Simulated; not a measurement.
# Mo_Al in AlN (F-43m), charge 0, part 2 of 2

One charge state (0) of a substitutional impurity in AlN (F-43m), run in a cell of 54 host atoms with 1 Al taken out and 1 Mo put in.

Plane-wave PAW DFT, r2SCAN; relaxation and single points of a defect supercell.

So far: Set-up; Relaxing the atoms, r2SCAN.

### 2. Relaxing the atoms, r2SCAN (continued)

Level of this step: plane-wave PAW DFT, r2SCAN; relaxation of all atoms of a defect supercell; PAW set soft_1.

Step by step:

| step | energy less that of the first step (eV) | largest force component (eV/Å) |
| --- | --- | --- |
| 1 | 0.0000 | 3.9069 |
| 2 | -2.2545 | 1.3148 |
| 3 | -2.8557 | 0.3571 |
| 4 | -2.9034 | 0.2094 |
| 5 | -2.8947 | 0.4006 |
| 6 | -2.9134 | 0.0694 |
| 7 | -2.9145 | 0.0190 |
| 8 | -2.9145 | 0.0191 |

Relaxation step 5 was tried and not accepted.

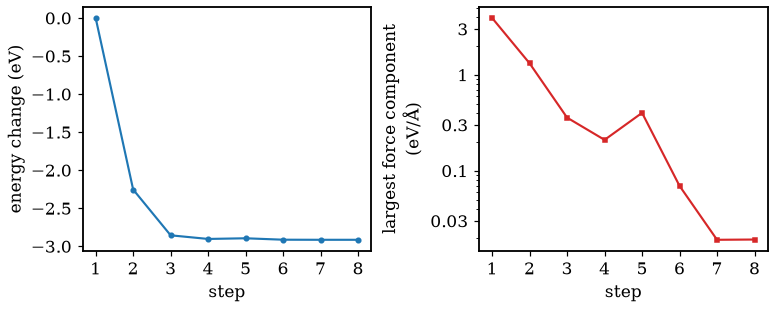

Energy and largest force along the relaxation.

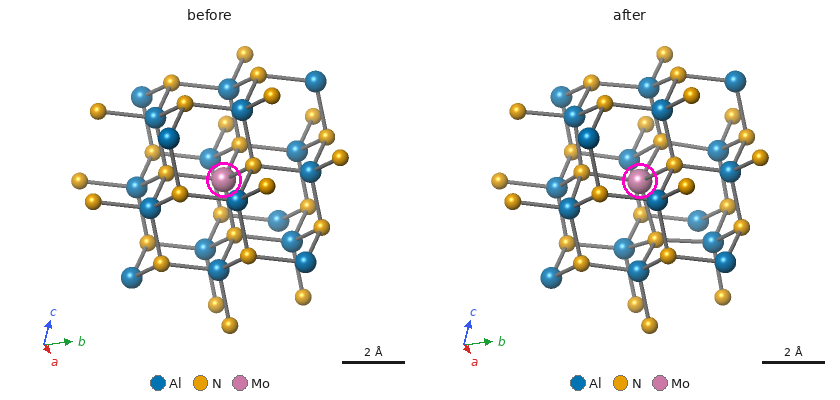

Before and after: the atoms that start within 5 Å of the centre. Mo35, which moves most, is ringed if it is among them.

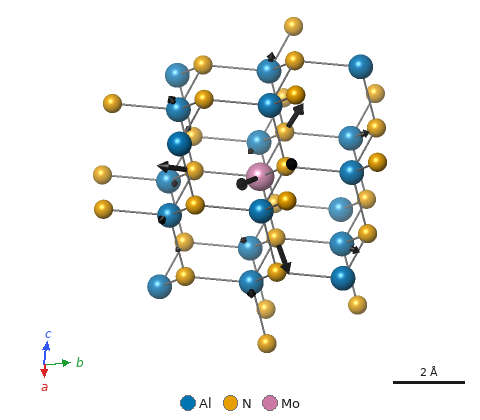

Displacements in the relaxation from the typed sites near the centre, exaggerated, the mean shift taken out; the longest in the cell stands for 0.23 Å.

The atoms that moved most (Å, from the sites as typed, ahead of the random displacement, the mean shift of all atoms taken out):

| atom | dx | dy | dz | length |
| --- | --- | --- | --- | --- |
| Mo35 | -0.132 | -0.131 | -0.131 | 0.228 |
| N30 | -0.075 | 0.115 | -0.075 | 0.156 |
| N18 | 0.115 | -0.074 | -0.074 | 0.156 |
| N34 | -0.074 | -0.075 | 0.115 | 0.156 |
| N36 | 0.050 | 0.050 | 0.050 | 0.087 |
| Al25 | 0.015 | 0.042 | -0.021 | 0.050 |
| Al47 | -0.021 | 0.042 | 0.016 | 0.050 |
| Al51 | -0.021 | 0.016 | 0.042 | 0.050 |

The largest force component ends at 0.0191 eV/Å, within the tolerance of 0.02 eV/Å. The energy fell by 2.91 eV, counted from the randomly displaced start.

Neighbours of Mo35 at the end:

| atom | distance (Å) |
| --- | --- |
| N30 | 1.983 |
| N34 | 1.984 |
| N18 | 1.985 |
| N36 | 2.207 |
| Al33 | 2.906 |
| Al17 | 2.906 |
| Al29 | 2.906 |
| Al51 | 3.143 |
| Al47 | 3.143 |
| Al21 | 3.144 |
| Al25 | 3.144 |
| Al13 | 3.145 |
| Al5 | 3.145 |

### 3. Single point on the relaxed structure

Defect states can disperse in a cell of this size, so the energy is taken again at a 2×2×2 shifted mesh, on the relaxed structure. This run also reports how far each state near the gap is spread, and the spin density at the nuclei.

The sampling is now a 2×2×2 shifted mesh.

q0_M3.point/input.yaml reads:

```yaml
crystal:
  checkpoint: "../q0_M3.relax.run"
  host: checkpoint
basis:
  ecutwfc: 500
  xc_grid: 2
hamiltonian:
  xc: r2scan
  pseudopotentials: { kind: paw, paw: { folder: soft_1 } }
kpoints:
  mp_grid: { grid: [2, 2, 2], shift: [0.5, 0.5, 0.5] }
magnetization:
  spin_polarized: true
  initial_magnetization: 3
  spin_locking: { lock_magnetization: hard }
scf:
  occupations: { method: fermi_dirac, width: 0.01 }
  max_iter: 60
output:
  forces: true
  eigenvalues: true
  charged_corrections:
    epsilon: 4.64
    static_epsilon: 8.51
    defect_position: [0.333333, 0.666667, 0.666667]
  eigenstates: { localisation: true }
  populations: true
  efg: {}
checkpoint:
  read: "../q0_M3.relax.run"
  write: "../q0_M3.point.run"
  compress: false
  write_wavefunctions: false
  write_every: 100000
```

Run with:

```
> dft run input.yaml --threads 4 --pin off --max-ram 7536MiB --backend cpu --events-out ev --progress --plain --runs-dir out
```

Numbers of over 12 decimals in the logs are rounded to 6 here.

The program printed:

```text
[...]
crystal.checkpoint: the structure is that of <dir>, a `relax` run, at its step 8: its result, under r2scan at a charge of 0 e; 54 atoms read, 1 with a starting moment; crystal.structure_sha256 for this input is
Mo: output.efg is read without spin–orbit coupling, which moves field gradients at and beside such atoms by some per cent and up to a factor of two; PAW files take it under magnetization.noncollinear and magnetization.spin_orbit
[...]
Crystal: 54 atoms, lattice volume = 563.102 Å³
Basis set: ecut = 500 eV, 14331 PW (Γ), exchange–correlation on 144×144×144 points (8 copies of the dense FFT grid, shifted against one another)
Bands: 169, of which v1, the nominal top of the filled ones, is band 114 counted from 1 (113 counted from 0)
Symmetry: 1 space group operations
[...]
k-points: 4 of 8 (time reversal used)
[...]
Stability of the state it starts from, as read at its close in the collinear treatment: not read, because the mixer in use, unlike msr1, does not test its closes by its own steps (another_mixer); its run was given moments
Starting moments: Σ|m| = 3 μB on 1 of 54 sites; this step starts from the density that it was given
[...]
SCF iter   9: F=-29489.393745 eV  HF=-29489.393745 eV  |F-HF|=4.06e-9  |Δ(HF+E_count)|=   9.76e-8  Δρ=2.56e-6 (↑2.53e-6 ↓2.56e-6)  dr2=8.56e-8  dr2_τ=1.20e-9  dr2_m=9.32e-10  M=3.000 μB ∫|m|=3.168 μB  ethr=4.41e-11  ⟨swp⟩=12.0  Hψ=6506  notcnv=0
SCF 1 converged in 9 iterations: F = -29489.393745 eV  dr2 = 8.56e-8
[...]
this state was not tested for a lower state beside it, because the mixer in use, unlike msr1, does not test its closes by its own steps (another_mixer; see scf.mixing.algorithm and scf.lower_state_search)
SCF converged after 9 iterations
Magnetization: 3.0000 μB (115.0000 up, 112.0000 down)
Absolute magnetization: 3.1723 μB (∫|ρ↑−ρ↓|, with the PAW one-centre terms)
[...]
Per-site moments (μB) at R_I (Å): [(0.00011614, 0.780154), (0.00079265, 0.777834), (0.000635462, 0.773614), [... 51 left out ...]
Free energy (F): -29489.393745 eV
[...]
Internal energy: -29489.393745 eV  (E = F + TS)
E sigma→0 (E₀):  -29489.393745 eV
Fermi energy:    10.319837 (↑ 10.319837, ↓ 8.976435) eV
[...]
--- Forces (eV/Å), atoms counted from 1 ---
  atom   1  Al     0.03324503     0.02977281     0.04831121
  atom   2  N     -0.03430579    -0.02419846    -0.03052741
  [... 14 atoms left out ...]
  atom  17  Al     0.05584061     0.00098363     0.00939353
  atom  18  N     -0.11659151     0.03140520     0.02624370
  [... 10 atoms left out ...]
  atom  29  Al     0.01125980     0.06191592     0.01618880
  atom  30  N      0.01326981    -0.09856322     0.01978045
  atom  31  Al     0.02616483     0.03165098     0.01041550
  [... 1 atom left out ...]
  atom  33  Al     0.00918925     0.00965915     0.06090417
  atom  34  N      0.01571124     0.01893883    -0.10154611
  atom  35  Mo     0.08704487     0.05457945     0.05543706
  atom  36  N     -0.07873423    -0.06823614    -0.07759564
  [... 16 atoms left out ...]
  atom  53  Al     0.01241713     0.02713206     0.02679184
  [... 1 atom left out ...]
  max |Σ_I F_I| component: 3.46e-2 eV/Å
--- PAW observables at the nuclei: V_zz in 10²¹ V/m², potentials from the cell's mean, atoms counted from 1 ---
  [... 32 lines on atoms farther from the defect left out ...]
  atom  17  Al V_zz =    +0.793590   η = 0.4097   by run symmetry: allowed
            electrostatic potential = -1231.263439 V   contact ρ = 10107.956893 e/Å³   contact ρ_s (e/Å³): all electrons +0.054913, valence +0.054497
  atom  18  N  V_zz =    -1.110063   η = 0.0853   by run symmetry: allowed
[...]
atom  29  Al V_zz =    +0.809252   η = 0.3996   by run symmetry: allowed
[...]
atom  30  N  V_zz =    -1.108841   η = 0.1048   by run symmetry: allowed
[...]
atom  31  Al V_zz =    -0.504520   η = 0.9533   by run symmetry: allowed
[...]
atom  33  Al V_zz =    +0.805714   η = 0.3966   by run symmetry: allowed
[...]
atom  34  N  V_zz =    -1.108443   η = 0.1058   by run symmetry: allowed
[...]
atom  35  Mo V_zz =   -15.502513   η = 0.0057   by run symmetry: allowed
[...]
atom  36  N  V_zz =    +0.257483   η = 0.0179   by run symmetry: allowed
[...]
atom  53  Al V_zz =    -0.499542   η = 0.9764   by run symmetry: allowed
[...]
--- Band table (eV; the first three rows and the last of 8) ---
[...]
[... further k-points left out ...]
--- Löwdin populations: 54 sites ---
  site symbol       q [e]    m [muB]
     0     Al      1.8869     0.0008
     1      N      6.0480     0.0011
  [... 14 atoms left out ...]
    16     Al      1.9320     0.0606
    17      N      5.9099     0.0310
  [... 10 atoms left out ...]
    28     Al      1.9318     0.0605
    29      N      5.9092     0.0310
    30     Al      1.9073     0.0100
  [... 1 atom left out ...]
    32     Al      1.9319     0.0606
    33      N      5.9092     0.0310
    34     Mo     12.9665     2.1951
    35      N      6.0188     0.1475
  [... 16 atoms left out ...]
    52     Al      1.9073     0.0100
  [... 1 atom left out ...]
  spilling = 0.007887 (of n_electrons = 227.000000)
```

Run time: 1.8 min. Hardware: 4 threads of Arm Neoverse V1, shared host; peak memory 3.1 GiB.

In the SCF lines HF is the Harris–Foulkes energy and dr2 the Hartree energy of the density residual, in eV; the loop may stop once dr2 is under the threshold and the program's other checks hold. Hψ counts applications of the Hamiltonian.

Under r2SCAN at a 2×2×2 shifted mesh the largest force component on this structure is 0.12 eV/Å, so it isn't at rest in these settings.

From eigenstates.tsv, first k-point; energies on the run's zero. The participation number counts the atoms that a state is spread over, of 54; bands count from 0.

| spin | band | energy (eV) | occupation | participation | largest share on | share |
| --- | --- | --- | --- | --- | --- | --- |
| down | 106 | 6.665 | 1.00 | 27.9 | N10 | 0.07 |
| down | 107 | 6.676 | 1.00 | 27.9 | N24 | 0.06 |
| down | 108 | 6.775 | 1.00 | 31.7 | N24 | 0.06 |
| down | 109 | 6.776 | 1.00 | 31.7 | N32 | 0.06 |
| down | 110 | 7.000 | 1.00 | 25.1 | N54 | 0.07 |
| down | 111 | 7.001 | 1.00 | 25.1 | N32 | 0.07 |
| down | 112 | 11.364 | 0.00 | 4.1 | Mo35 | 0.48 |
| down | 113 | 11.366 | 0.00 | 4.1 | Mo35 | 0.48 |
| down | 114 | 11.626 | 0.00 | 7.8 | Mo35 | 0.33 |
| down | 115 | 11.771 | 0.00 | 4.4 | Mo35 | 0.46 |
| down | 116 | 11.772 | 0.00 | 4.4 | Mo35 | 0.45 |
| up | 109 | 6.752 | 1.00 | 30.1 | N32 | 0.07 |
| up | 110 | 6.973 | 1.00 | 25.1 | N32 | 0.07 |
| up | 111 | 6.974 | 1.00 | 25.1 | N54 | 0.06 |
| up | 112 | 9.195 | 1.00 | 2.6 | Mo35 | 0.61 |
| up | 113 | 9.198 | 1.00 | 2.6 | Mo35 | 0.61 |
| up | 114 | 9.906 | 1.00 | 6.3 | Mo35 | 0.35 |
| up | 115 | 11.150 | 0.00 | 5.5 | Mo35 | 0.39 |
| up | 116 | 11.150 | 0.00 | 5.5 | Mo35 | 0.39 |
| up | 117 | 12.179 | 0.00 | 46.6 | Al9 | 0.04 |
| up | 118 | 12.380 | 0.00 | 51.3 | Al37 | 0.03 |
| up | 119 | 12.443 | 0.00 | 46.1 | Al9 | 0.04 |

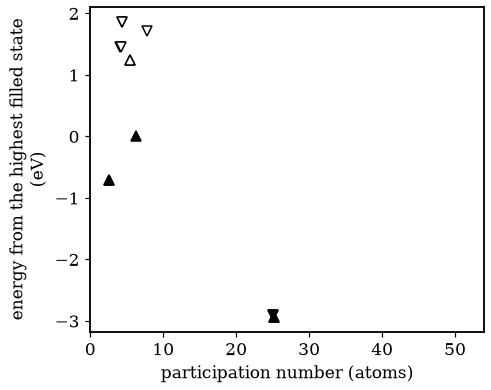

States next to the filling edge at the first k-point: energy against spread. Filled marks are occupied, open marks empty; triangles up and down are the spins.

Under r2SCAN at the first k-point of a 2×2×2 shifted mesh, the highest filled state is spin up, spread over 6 of 54 atoms, and the lowest empty one, 1.24 eV above it, is spin up, spread over 6 of 54 atoms.

Löwdin populations of the atoms near the centre, and their excess over far atoms of the same element, which can also hold differences between inequivalent host sites (the log counts sites from 0):

| atom | distance from the centre (Å) | electrons | excess |
| --- | --- | --- | --- |
| Mo35 | 0.22 | 12.966 | - |
| N36 | 1.99 | 6.019 | -0.031 |
| N30 | 2.04 | 5.909 | -0.141 |
| N18 | 2.04 | 5.910 | -0.140 |
| N34 | 2.05 | 5.909 | -0.141 |
| Al29 | 3.08 | 1.932 | 0.044 |
| Al17 | 3.09 | 1.932 | 0.044 |
| Al33 | 3.09 | 1.932 | 0.044 |

The largest moments in the atoms' spheres: Mo35 1.17, N36 0.09, N34 0.03, N30 0.03, N18 0.03, N28 0.02 μB.

Isotropic hyperfine couplings from the contact spin densities (Fermi contact term with core polarisation, no dipolar part), the largest:

| atom | isotope | distance from the centre (Å) | contact spin density (e/Å³) | A (MHz) |
| --- | --- | --- | --- | --- |
| Mo35 | 95Mo | 0.22 | -1.80 | 26.0 |
| N36 | 14N | 1.99 | 0.529 | 8.4 |
| Al51 | 27Al | 3.14 | 0.113 | 6.5 |
| Al47 | 27Al | 3.13 | 0.113 | 6.5 |
| Al5 | 27Al | 3.14 | 0.112 | 6.5 |
| Al25 | 27Al | 3.13 | 0.112 | 6.5 |
| Al13 | 27Al | 3.13 | 0.112 | 6.5 |
| Al21 | 27Al | 3.14 | 0.112 | 6.5 |
| Al23 | 27Al | 3.10 | 0.101 | 5.8 |
| Al53 | 27Al | 3.10 | 0.101 | 5.8 |

From the caveats of place-levels on the r2SCAN run of this state at a 2×2×2 shifted mesh, each cut to its opening words:

- charge 0 (3 μB): its alignment with the host at atomic sites is doubtful: the mean over the far sites moves by +0.0878 eV from their farther parts to their nearer, more than [...]
- charge 0 (3 μB): flagged: stability check not made

### 4. Results

```json
{
 "charge": "0",
 "total moment": "3.00 μB, locked in the input",
 "energy gained in the first finished relaxation of this state as set up": "2.91 eV, from the randomly displaced start",
 "largest displacement from the ideal sites": "0.23 Å",
 "neighbours of Mo35": "N 1.98, N 1.98, N 1.99, N 2.21, Al 2.91, Al 2.91, Al 2.91 Å",
 "move of Mo35 off its site": "0.23 Å",
 "highest filled state at the first k-point": "spin up, spread over 6 of 54 atoms",
 "lowest empty state at the first k-point": "1.24 eV above it, spin up, spread over 6 of 54 atoms",
 "largest contact hyperfine coupling": "26 MHz (95Mo, Mo35)"
}
```

What this shows: At charge 0 the cell relaxes by 2.91 eV from its start (a figure that depends in part on that start) in its first finished relaxation; after the last one (r2SCAN) atoms stand up to 0.23 Å from the ideal sites; at the first k-point the highest filled state is spread over 6 of 54 atoms and the lowest empty one lies 1.24 eV above it. place-levels (r2SCAN) holds charge 0 at 3 μB (lowest) and 1 μB (0.23 eV over the lowest), and puts (+1/0) at 3.11 eV and (0/−1) at 3.79 eV above the valence top, with a gap of 3.92 eV. The energy fell by 2.914 eV from the randomly displaced start; against the sites as typed, Mo35 ends farthest off, by 0.23 Å, once the mean shift is taken out. Limits: r2SCAN makes the gap too small and tends to spread out bound carriers; force components of up to 0.12 eV/Å remain in a run at the final settings.

[Logs are printed without paths, hosts, clocks, repeated set-up lines and the standing remarks that a program may print on its own settings, such as how far it seeks lower states.]

[Hosts, paths, dates, database ids (printed as entryN), source tags and the programs' standing remarks are cut or masked in the printed files.]

[A defect's name tells the site on which it was built; relaxed atoms can leave that site.]

[For some hosts the program warned that the k-mesh of the response run may be too coarse for force constants and the static dielectric constant; such warnings are not shown here.]
